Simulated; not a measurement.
# Run report: YbMn2As2, single-point calculation

- system: YbMn2As2 (P-3m1, 5 atoms in the cell)
- method: DFT PBE, scalar-relativistic, plane waves, PAW, spin-polarised

The structure derives from an entry of the Crystallography Open Database. It belongs to a series of runs on one base structure; here: started with a moment on Ce or Yb. Figures and captions count atoms from 1; the log counts them from 0 in places.

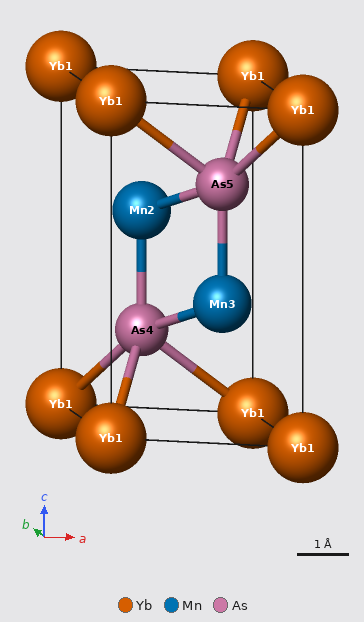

Fig. 1: The structure as given in the input (ball-and-stick view of the cell of the calculation, seen slightly off an axis; atoms are numbered from 1 in the order of the input). An atom can appear more than once, as a periodic image. Near neighbours in the periodic cell (some may lie outside the picture): Yb has 6 As at 2.90 Å; Mn has 4 As at 2.41 to 2.42 Å; As has 4 Mn at 2.41 to 2.42 Å and 3 Yb at 2.90 Å.

## Input file
```yaml
crystal:
  lattice:
    - [3.951800992, 0.0, 0.0]
    - [-1.975900496, 3.4223600497, 0.0]
    - [0.0, 0.0, 6.8086992676]
  atoms:
    - { symbol: Yb, position: [0.0, 0.0, 0.0], spin: 1.0 }
    - { symbol: Mn, position: [0.3333333333, 0.6666666667, 0.6166177666], spin: 3.5 }
    - { symbol: Mn, position: [0.6666666667, 0.3333333333, 0.3833822334], spin: 3.5 }
    - { symbol: As, position: [0.3333333333, 0.6666666667, 0.2631189001] }
    - { symbol: As, position: [0.6666666667, 0.3333333333, 0.7368810999] }
basis:
  ecutwfc: 420
kpoints:
  mp_grid: { grid: [6, 6, 4] }
hamiltonian:
  xc: pbe
scf:
  occupations: { method: gaussian, width: 0.1 }
  lower_state_search: "off"
output:
  forces: true
  stress: true
  eigenvalues: true
  populations: true
  hubbard: { sites: [{ species: Yb, l: f }] }
magnetization:
  spin_polarized: true
```

Run as:
```bash
dft run input.yaml --threads 8 --pin off --max-ram 14336MiB --backend cpu --events-out ev --progress --plain --runs-dir out
```

## Log
```
Yb: projections on atomic orbitals take those of the free atom [Kr 4d10] 4f14 5s2 5p6 5d0 6s2, of charge +0.00 (hamiltonian.pseudopotentials.projection_atoms); the dataset's partial waves leave at most 1.5e-4 of an orbital's norm unspanned inside its sphere
Engine: dft, aarch64-unknown-linux-gnu
Pseudopotentials: kind: paw
Pseudopotential: Yb, paw, valence charge 24, recommended cutoff 420 eV (normal), Yb.paw
Pseudopotential: Mn, paw, valence charge 15, recommended cutoff 420 eV (normal), Mn.paw
Pseudopotential: As, paw, valence charge 15, recommended cutoff 420 eV (normal), As.paw
Functional definition: PBE
  parameter kappa = 0.804
  parameter beta = 0.06672455060314922
  exchange = pbe_x(kappa = kappa, mu = beta*pi^2/3)
  correlation = pbe_c(beta = beta)
Crystal: 5 atoms, lattice volume = 92.084 Å³
Basis set: ecut = 420 eV, 1823 PW (Γ), exchange–correlation on 54×54×96 points (8 copies of the dense FFT grid, shifted against one another)
Bands: 56, of which v1, the nominal top of the filled ones, is band 42 counted from 1 (41 counted from 0)
Symmetry: 12 space group operations
Space group: P-3m1 (ITA 164), of the structure as read, at distance tolerance 4.5e-5 Å
Magnetic group: BNS 164.85 (UNI 1315), of the structure as read, at distance tolerance 4.5e-5 Å
k-points: 24 of 144
Non-local potential: Yb, projectors of the file, l = 0: 3, l = 1: 2, l = 2: 2, l = 3: 3
Non-local potential: Mn, projectors of the file, l = 0: 3, l = 1: 2, l = 2: 3, l = 3: 1
Non-local potential: As, projectors of the file, l = 0: 2, l = 1: 2, l = 2: 3, l = 3: 1
PAW form: soft (Blöchl's): semilocal exchange-correlation on the pseudo side does not see the compensation charge
PAW one-centre angular grid: Yb, 590 points (default); XC on 64 Gauss nodes
PAW one-centre angular grid: Mn, 590 points (default); XC on 64 Gauss nodes
PAW one-centre angular grid: As, 590 points (default); XC on 64 Gauss nodes
Initial density: superposition of atomic densities (chi_scale 0.1, normalization cell)
Starting moments: Σ|m| = 8 μB on 3 of 5 sites
Initial wavefunctions: pseudopotential atomic-orbital guess
Functional: x = pbe(κ = 0.804, μ = 0.2195149727645171), c = pbe(β = 0.06672455060314922)
SCF iter   1: F=—  HF=-31312.425117 eV  |F-HF|=—  |Δ(HF+E_count)|=         —  Δρ=6.21e-1 (↑5.85e-2 ↓6.21e-1)  dr2=5.63e2  dr2_m=6.91e1  M=9.235 μB ∫|m|=9.392 μB  β_m=0.30  ethr=3.10e-3  ⟨swp⟩=5.6  Hψ=10167  notcnv=0  defer=10
preconditioner: auto → Kerker (q_TF=auto, 2.687 Å⁻¹)  [metal: Δε(μ)=0.025 eV  Ē_g=9.525 eV  σ=0.100 eV  W_gap=0.14  n_scr=34 (ndim 8)  ℏωp=26.2 eV  f_vac=0.000  D(μ)=12.58/eV (n_scr^D=208)]
spin=Collinear: Kerker preconditioning applied to the charge; magnetization (m = ρ↑ − ρ↓) channel mixes plain (no charge-response kernel on spin).
SCF iter   2: F=—  HF=-31383.350501 eV  |F-HF|=—  |Δ(HF+E_count)|=    7.09e1  Δρ=2.84e-1 (↑2.53e-1 ↓2.84e-1)  dr2=2.75e2  dr2_m=1.62e1  M=3.777 μB ∫|m|=3.968 μB  β_m=0.30  ethr=3.10e-3  ⟨swp⟩=4.6  Hψ=8364  notcnv=0  defer=151
SCF iter   3: F=—  HF=-31324.618403 eV  |F-HF|=—  |Δ(HF+E_count)|=    5.87e1  Δρ=1.81e-1 (↑4.22e-2 ↓1.81e-1)  dr2=3.03e1  dr2_m=5.47e0  M=4.707 μB ∫|m|=5.104 μB  β_m=0.30  ethr=3.10e-3  ⟨swp⟩=4.0  Hψ=7347  notcnv=0  defer=241
SCF iter   4: F=—  HF=-31313.118152 eV  |F-HF|=—  |Δ(HF+E_count)|=    1.15e1  Δρ=1.32e-1 (↑3.65e-2 ↓1.32e-1)  dr2=1.83e1  dr2_m=2.60e0  M=4.681 μB ∫|m|=5.120 μB  β_m=0.30  ethr=3.10e-3  ⟨swp⟩=3.8  Hψ=6884  notcnv=0  defer=259
SCF iter   5: F=—  HF=-31349.203420 eV  |F-HF|=—  |Δ(HF+E_count)|=    3.61e1  Δρ=7.14e-1 (↑6.69e-1 ↓7.14e-1)  dr2=2.01e3  dr2_m=9.41e0  M=1.408 μB ∫|m|=1.740 μB  β_m=0.30  ethr=3.10e-3  ⟨swp⟩=7.7  Hψ=8802  notcnv=0  defer=394
SCF iter   6: F=—  HF=-31312.834250 eV  |F-HF|=—  |Δ(HF+E_count)|=    3.64e1  Δρ=1.28e-1 (↑5.10e-2 ↓1.28e-1)  dr2=4.17e1  dr2_m=1.38e0  M=4.025 μB ∫|m|=4.373 μB  β_m=0.30  ethr=3.10e-3  ⟨swp⟩=4.4  Hψ=7481  notcnv=0  defer=192
SCF iter   7: F=—  HF=-31314.666041 eV  |F-HF|=—  |Δ(HF+E_count)|=    1.83e0  Δρ=1.18e-1 (↑6.27e-2 ↓1.18e-1)  dr2=3.33e1  dr2_m=7.32e-1  M=4.058 μB ∫|m|=4.461 μB  β_m=0.30  ethr=3.10e-3  ⟨swp⟩=4.0  Hψ=6767  notcnv=0  defer=239
Mixer restart at iter 7: flushing history
spin-set hold released at iteration 7 (site moments contracting): the magnetisation degrees of freedom join the quasi-Newton model from the next iteration; the mixer history was flushed
SCF iter   8: F=—  HF=-31309.531976 eV  |F-HF|=—  |Δ(HF+E_count)|=    5.13e0  Δρ=5.89e-2 (↑4.07e-2 ↓5.89e-2)  dr2=6.78e0  dr2_m=6.08e-1  M=4.242 μB ∫|m|=4.739 μB  β_m=0.35  ethr=3.10e-3  ⟨swp⟩=4.1  Hψ=6982  notcnv=0  defer=251
SCF iter   9: F=—  HF=-31308.775607 eV  |F-HF|=—  |Δ(HF+E_count)|=   7.56e-1  Δρ=4.72e-2 (↑2.21e-2 ↓4.72e-2)  dr2=5.30e0  dr2_m=2.52e-1  M=4.358 μB ∫|m|=4.840 μB  β_m=0.52  ethr=3.10e-3  ⟨swp⟩=3.1  Hψ=4292  notcnv=0  defer=263
SCF iter  10: F=—  HF=-31307.373605 eV  |F-HF|=—  |Δ(HF+E_count)|=    1.40e0  Δρ=3.17e-2 (↑3.17e-2 ↓1.32e-2)  dr2=1.74e0  dr2_m=8.16e-2  M=4.571 μB ∫|m|=5.282 μB  β_m=0.45  ethr=3.10e-3  ⟨swp⟩=3.2  Hψ=5779  notcnv=0  defer=286
SCF iter  11: F=—  HF=-31307.375111 eV  |F-HF|=—  |Δ(HF+E_count)|=   1.51e-3  Δρ=3.70e-2 (↑3.70e-2 ↓1.85e-2)  dr2=2.40e0  dr2_m=8.77e-2  M=4.526 μB ∫|m|=5.393 μB  β_m=0.72  ethr=2.07e-3  ⟨swp⟩=3.1  Hψ=4511  notcnv=0  defer=282
SCF iter  12: F=—  HF=-31308.113646 eV  |F-HF|=—  |Δ(HF+E_count)|=   7.39e-1  Δρ=3.09e-2 (↑3.09e-2 ↓2.52e-2)  dr2=3.07e0  dr2_m=4.48e-2  M=4.700 μB ∫|m|=5.261 μB  β_m=0.61  ethr=2.07e-3  ⟨swp⟩=3.2  Hψ=4686  notcnv=0  defer=282
SCF iter  13: F=—  HF=-31307.705373 eV  |F-HF|=—  |Δ(HF+E_count)|=   4.08e-1  Δρ=2.34e-2 (↑2.34e-2 ↓1.68e-2)  dr2=1.65e0  dr2_m=2.88e-2  M=4.806 μB ∫|m|=5.401 μB  β_m=0.80  ethr=2.07e-3  ⟨swp⟩=2.1  Hψ=3806  notcnv=0  defer=280
SCF iter  14: F=—  HF=-31307.563742 eV  |F-HF|=—  |Δ(HF+E_count)|=   1.42e-1  Δρ=1.44e-2 (↑1.44e-2 ↓9.73e-3)  dr2=6.09e-1  dr2_m=6.65e-3  M=4.904 μB ∫|m|=5.552 μB  β_m=0.63  ethr=1.97e-3  ⟨swp⟩=2.1  Hψ=3065  notcnv=0  defer=278
SCF iter  15: F=—  HF=-31307.526402 eV  |F-HF|=—  |Δ(HF+E_count)|=   3.73e-2  Δρ=1.54e-3 (↑1.54e-3 ↓4.33e-4)  dr2=2.05e-3  dr2_m=6.90e-4  M=4.860 μB ∫|m|=5.638 μB  β_m=0.79  ethr=7.24e-4  ⟨swp⟩=2.0  Hψ=3535  notcnv=0  defer=277
SCF iter  16: F=—  HF=-31307.529172 eV  |F-HF|=—  |Δ(HF+E_count)|=   2.77e-3  Δρ=4.94e-3 (↑4.94e-3 ↓1.94e-3)  dr2=4.67e-2  dr2_m=2.24e-3  M=4.834 μB ∫|m|=5.657 μB  β_m=0.79  ethr=2.44e-6  ⟨swp⟩=2.3  Hψ=4849  notcnv=0  defer=277
SCF iter  17: F=—  HF=-31307.528933 eV  |F-HF|=—  |Δ(HF+E_count)|=   2.40e-4  Δρ=4.50e-3 (↑4.50e-3 ↓1.80e-3)  dr2=4.29e-2  dr2_m=1.83e-3  M=4.872 μB ∫|m|=5.630 μB  β_m=0.59  ethr=2.44e-6  ⟨swp⟩=2.6  Hψ=4462  notcnv=0  defer=277
SCF iter  18: F=—  HF=-31307.528360 eV  |F-HF|=—  |Δ(HF+E_count)|=   5.72e-4  Δρ=3.58e-3 (↑3.58e-3 ↓1.49e-3)  dr2=2.77e-2  dr2_m=1.09e-3  M=4.868 μB ∫|m|=5.631 μB  β_m=0.80  ethr=2.44e-6  ⟨swp⟩=1.1  Hψ=2418  notcnv=0  defer=277
SCF iter  19: F=—  HF=-31307.527313 eV  |F-HF|=—  |Δ(HF+E_count)|=   1.05e-3  Δρ=1.08e-3 (↑1.08e-3 ↓5.04e-4)  dr2=2.86e-3  dr2_m=7.86e-5  M=4.857 μB ∫|m|=5.637 μB  β_m=0.64  ethr=2.44e-6  ⟨swp⟩=2.0  Hψ=2795  notcnv=0  defer=277
SCF iter  20: F=—  HF=-31307.527237 eV  |F-HF|=—  |Δ(HF+E_count)|=   7.52e-5  Δρ=5.62e-4 (↑5.62e-4 ↓2.68e-4)  dr2=7.64e-4  dr2_m=2.02e-5  M=4.854 μB ∫|m|=5.638 μB  β_m=0.40  ethr=2.44e-6  ⟨swp⟩=1.1  Hψ=2419  notcnv=0  defer=277
SCF iter  21: F=—  HF=-31307.527203 eV  |F-HF|=—  |Δ(HF+E_count)|=   3.49e-5  Δρ=3.88e-5 (↑3.88e-5 ↓2.58e-5)  dr2=1.82e-6  dr2_m=6.22e-7  M=4.851 μB ∫|m|=5.640 μB  β_m=0.68  ethr=9.09e-7  ⟨swp⟩=1.4  Hψ=2441  notcnv=0  defer=277
SCF iter  22: F=—  HF=-31307.527206 eV  |F-HF|=—  |Δ(HF+E_count)|=   3.07e-6  Δρ=9.46e-5 (↑9.46e-5 ↓3.40e-5)  dr2=1.94e-5  dr2_m=1.07e-6  M=4.851 μB ∫|m|=5.640 μB  β_m=0.68  ethr=2.17e-9  ⟨swp⟩=2.0  Hψ=4403  notcnv=0  defer=277
SCF iter  23: F=—  HF=-31307.527205 eV  |F-HF|=—  |Δ(HF+E_count)|=   5.59e-7  Δρ=4.21e-5 (↑4.21e-5 ↓3.11e-5)  dr2=4.92e-6  dr2_m=7.90e-8  M=4.850 μB ∫|m|=5.640 μB  β_m=0.65  ethr=2.17e-9  ⟨swp⟩=2.0  Hψ=4339  notcnv=0  defer=277
SCF iter  24: F=—  HF=-31307.527205 eV  |F-HF|=—  |Δ(HF+E_count)|=   1.10e-7  Δρ=2.76e-5 (↑2.76e-5 ↓1.59e-5)  dr2=1.64e-6  dr2_m=4.56e-8  M=4.850 μB ∫|m|=5.640 μB  β_m=0.58  ethr=2.17e-9  ⟨swp⟩=2.2  Hψ=3215  notcnv=0  defer=277
SCF iter  25: F=-31307.527205 eV  HF=-31307.527205 eV  |F-HF|=2.87e-8  |Δ(HF+E_count)|=   1.16e-7  Δρ=3.19e-6 (↑3.19e-6 ↓2.46e-6)  dr2=4.58e-8  dr2_m=4.51e-10  M=4.850 μB ∫|m|=5.640 μB  ethr=1.19e-10  ⟨swp⟩=12.2  Hψ=16107  notcnv=0
SCF 1 converged in 25 iterations: F = -31307.527205 eV  dr2 = 4.58e-8
  greatest PAW one-centre occupation: 1.001 electrons in one spin orbital (limit 2), on the Mn atom at site 2 (counted from 0), in its partial waves of l = 1
```

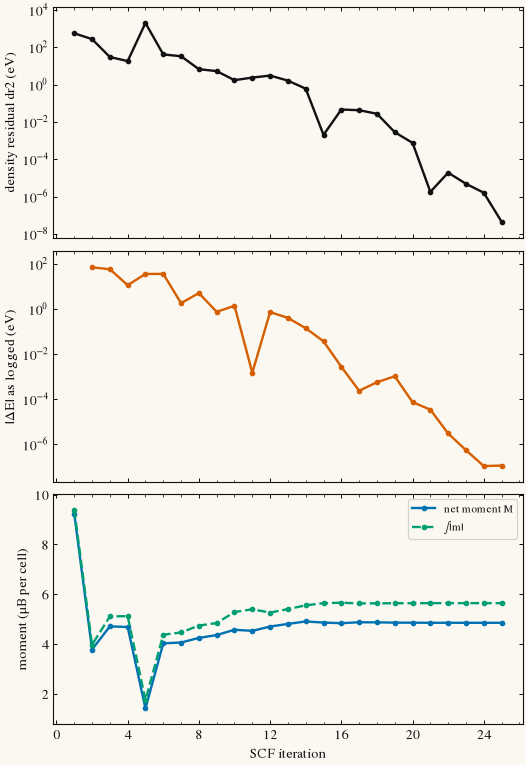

Fig. 2: Convergence of the self-consistent field: density residual dr2, size of the energy change and magnetic moment against the SCF iteration. The residual falls unevenly and jumps up by a factor of two or more 3 times on the way down. The net moment goes from 9.2 to 4.8 μB per cell, with excursions between 1.4 and 9.2 on the way.

```
SCF converged after 25 iterations
Magnetization: 4.8503 μB (44.4251 up, 39.5749 down)
Absolute magnetization: 5.6369 μB (∫|ρ↑−ρ↓|, with the PAW one-centre terms)
Spin contamination: 0.3010 ħ² per cell (⟨S²⟩ above its minimum at these occupations)
Per-site moments (μB) at R_I (Å): [(-0.12200402691983385, 1.1966084077047194), (2.4016267641186015, 0.9928328327923418), (2.4016267641186007, 0.9928328327923418), (-0.077771470502006, 0.9928328327923418), (-0.07777147050200599, 0.9928328327923418)]
Free energy (F): -31307.527205 eV
Harris-Foulkes:  -31307.527205 eV  (|F-HF|=2.87e-8)
Internal energy: -31307.503575 eV  (E = F + TS)
E sigma→0 (E₀):  -31307.515390 eV
Entropy (-TS):   -0.023630 eV (-4.726 meV/atom)
Fermi energy:    13.757072 eV
--- Per-component energies (eV) ---
  E_band       = -789.782658
  E_kinetic    = 1181.826993
  E_local      = -12877.025067  (includes V_loc(G=0)·N_el)
  E_nonlocal   = -312.348165
  E_hartree    = 5946.490780
  E_xc         = -553.453443
  E_vxc        = -658.880813  (∫ρ·V_xc dr)
  E_paw        = -13624.204292  (= ΣΔE_a)
  E_vpaw       = -16.326962  (= ΣTr[D̂ρ^β])
  E_aug_tail   = -0.000001  (compensation charges beyond the density's cutoff)
  E_ewald      = -11068.790380
  E_smearing   = -0.023630  (= −TS)
  E_closure    = 0.000000  (closes the sum)
  Σ components = -31307.527205   (vs F -31307.527205, Δ=0.00e0)
--- Forces (eV/Å), atoms counted from 1 ---
  atom   1  Yb    -0.00000000     0.00000000     0.00000000
  atom   2  Mn    -0.00000000    -0.00000000     0.03007664
  atom   3  Mn    -0.00000000     0.00000000    -0.03007664
  atom   4  As    -0.00000000    -0.00000000    -0.03875794
  atom   5  As    -0.00000000     0.00000000     0.03875794
  max |Σ_I F_I| component: 8.10e-18 eV/Å
--- Stress (GPa, compression-positive) ---
        0.388094       0.000000       0.000000
        0.000000       0.388094       0.000000
        0.000000       0.000000       0.240266
  P = ⅓ Tr σ = 0.3388 GPa (3.388 kbar)
--- Band table (eV; the first three rows and the last of 48) ---
  k-point 0 ↑: bands = ["-66.4655", "-66.4471", "-37.5577", "-35.3095", "-35.3095", "-35.2575", "-35.2575", "-35.1275", "-35.0797", "-21.5640", "-21.5640", "-21.5634", "-21.5634", "-21.5610", "-21.5593", "-21.5448", "-21.5448", "-21.5442", "-21.5442", "-9.9607", "-9.8273", "-9.8273", "1.3820", "2.6772", "8.2195", "10.0209", "10.0209", "10.1132", "10.2950", "10.2950", "11.7503", "11.7503", "12.4095", "12.7833", "12.7833", "13.2388", "13.3156", "13.3156", "13.3772", "13.4445", "13.4494", "13.4494", "14.4125", "14.4125", "15.7004", "15.7796", "16.1977", "16.1977", "16.5979", "17.2010", "17.2010", "17.8967", "18.5400", "18.5400", "20.6935", "20.6935"]
  k-point 1 ↑: bands = ["-66.4655", "-66.4471", "-37.5577", "-35.3095", "-35.3095", "-35.2575", "-35.2575", "-35.1275", "-35.0796", "-21.5639", "-21.5639", "-21.5635", "-21.5635", "-21.5611", "-21.5592", "-21.5447", "-21.5447", "-21.5443", "-21.5443", "-9.9611", "-9.8274", "-9.8274", "1.5344", "2.4497", "8.4407", "9.9412", "9.9412", "10.0815", "10.3786", "10.3786", "11.8034", "11.8034", "12.3800", "12.7546", "12.7546", "13.2760", "13.3244", "13.3244", "13.3843", "13.4245", "13.4245", "13.4445", "14.3910", "14.4573", "14.4573", "15.8383", "15.8383", "16.6634", "17.3260", "17.3260", "17.5217", "17.7409", "19.0128", "19.0128", "20.7737", "20.7737"]
  k-point 2 ↑: bands = ["-66.4655", "-66.4471", "-37.5577", "-35.3095", "-35.3095", "-35.2575", "-35.2575", "-35.1276", "-35.0796", "-21.5638", "-21.5638", "-21.5636", "-21.5636", "-21.5612", "-21.5591", "-21.5445", "-21.5445", "-21.5444", "-21.5444", "-9.9615", "-9.8274", "-9.8274", "1.8583", "2.0548", "8.6874", "9.8848", "9.8848", "10.0222", "10.4388", "10.4388", "11.8598", "11.8598", "12.3528", "12.7227", "12.7227", "13.3337", "13.3337", "13.3505", "13.4029", "13.4029", "13.4445", "13.4456", "13.7557", "14.5138", "14.5138", "15.5518", "15.5518", "16.8723", "17.3609", "17.3609", "17.3970", "19.0397", "19.9661", "19.9661", "20.2674", "20.2674"]
  k-point 23 ↓: bands = ["-63.7611", "-63.7611", "-37.6039", "-32.6853", "-32.6853", "-32.5799", "-32.5296", "-32.5296", "-32.5007", "-21.5820", "-21.5820", "-21.5817", "-21.5810", "-21.5703", "-21.5703", "-21.5642", "-21.5641", "-21.5641", "-21.5639", "-9.9813", "-9.9813", "-9.9533", "2.8674", "2.8674", "9.3245", "9.3245", "9.5773", "10.1757", "11.1140", "11.1140", "12.9381", "13.2462", "13.2462", "13.2662", "13.2662", "13.2820", "13.2825", "13.3613", "13.5703", "13.5870", "13.5870", "14.5734", "15.0695", "15.0695", "15.5832", "15.5832", "16.0979", "17.8908", "17.8908", "18.1575", "20.5558", "20.5558", "20.6153", "20.9451", "21.1318", "21.1318"]
--- Löwdin populations: 5 sites ---
  site symbol       q [e]    m [muB]
     0     Yb     24.2452    -0.1073
     1     Mn     14.4013     2.6378
     2     Mn     14.4013     2.6378
     3     As     15.2862    -0.1598
     4     As     15.2862    -0.1598
  spilling = 0.004520 (of n_electrons = 84.000000)
--- Occupation matrices: 1 shell (Löwdin-built; ε = 2.00e-2, provisional) ---
  Yb0 f_4F: site group D3d (-3m)
  Yb0 f_4F up     Tr n = 6.8005  λ = 0.947 0.947 0.967 0.979 0.979 0.983 0.997  [7× z3 0.14 Eu(0.57)]
  Yb0 f_4F dn     Tr n = 6.9035  λ = 0.981 0.981 0.983 0.987 0.989 0.989 0.995  [7× z3 0.14 Eu(0.57)]
  Tr n, λ and their labels are of the run-group-symmetrised matrices; stabiliser: 12 of 24 elements of G0×{1,Θ} (closed), max defect 2.0e-15 at τ = 4.2e-3
```

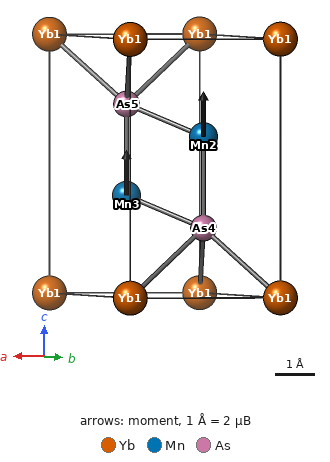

Fig. 3: Magnetic moments of the sites as black arrows (ball-and-stick view of the cell of the calculation, seen at an oblique angle; atoms are numbered from 1 in the order of the input); small moments hardly show. The run is collinear, so the axis drawn is arbitrary. Site moments: Mn2, Mn3 (2.40 μB); Yb1 (−0.12 μB); As4, As5 (−0.08 μB). They are counted near the atoms and needn't add up to the moment of the cell.

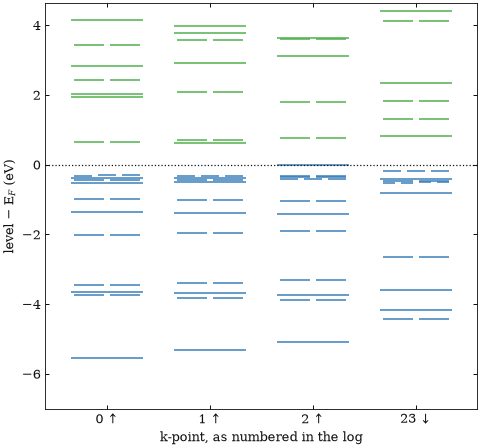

Fig. 4: Kohn–Sham levels near the Fermi level (dotted) at the few k-points that the log prints; levels within 0.02 eV of each other stand side by side. The system is metallic on the full mesh.

## Summary

- outcome: converged
- space group (tolerance 0.01 Å): P-3m1 (164)
- electrons treated: 84
- free energy: −31307.5272 eV
- Fermi energy: 13.757 eV
- gap on the k-point mesh: none (metallic)
- net moment of the cell: 4.85 μB
- integrated absolute moment: 5.64 μB
- pressure: 0.34 GPa
- largest force (length of the vector): 0.039 eV/Å
- hardware: 8 threads of Arm Neoverse V1, 24 GiB of memory available, shared host
- wall time: 6.9 s (CPU time 49 s)
- peak memory: 0.68 GiB

## Remarks

The electronic state found may not be the lowest one.
